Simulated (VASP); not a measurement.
# Counting the atoms in a cell of EuTiO₃

EuTiO₃, cubic, space group Pm3̄m (No. 221), a = 3.883 Å. This is the relaxed structure, by LDA+U in VASP.

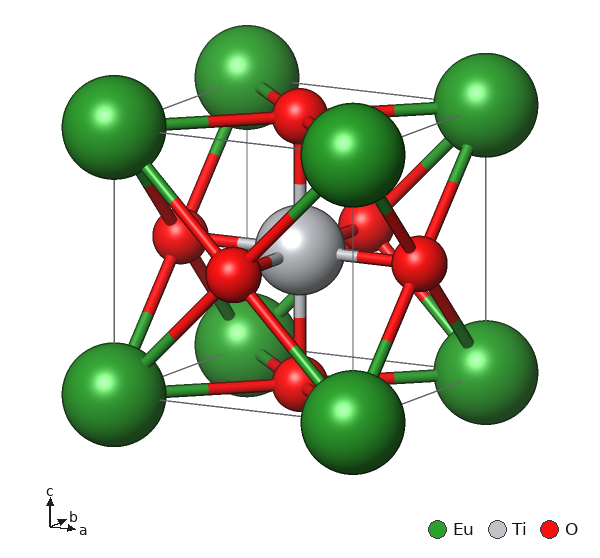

An atom on a face belongs half to this cell, one on an edge a quarter and one at a corner an eighth, since the neighbouring cells share it. That gives:

| element | place | drawn | share of each | atoms |
| --- | --- | --- | --- | --- |
| Eu | at a corner | 8 | 1/8 | 1 |
| Ti | inside | 1 | 1 | 1 |
| O | on a face | 6 | 1/2 | 3 |

So the cell holds 1 Eu, 1 Ti and 3 O, which is one formula unit of EuTiO₃.

Its volume is 58.56 Å³ and the atoms in it weigh 247.83 u, so the density is 247.83 × 1.6605 / 58.56 = 7.03 g/cm³.

Measured cost: 48 s on 8 MPI ranks of Intel Xeon 6975P-C (Granite Rapids), shared host (VASP, cell relaxation, LDA+U, spin-polarised, EuTiO3, 5 atoms, k-mesh 6×6×6, cutoff 520 eV).
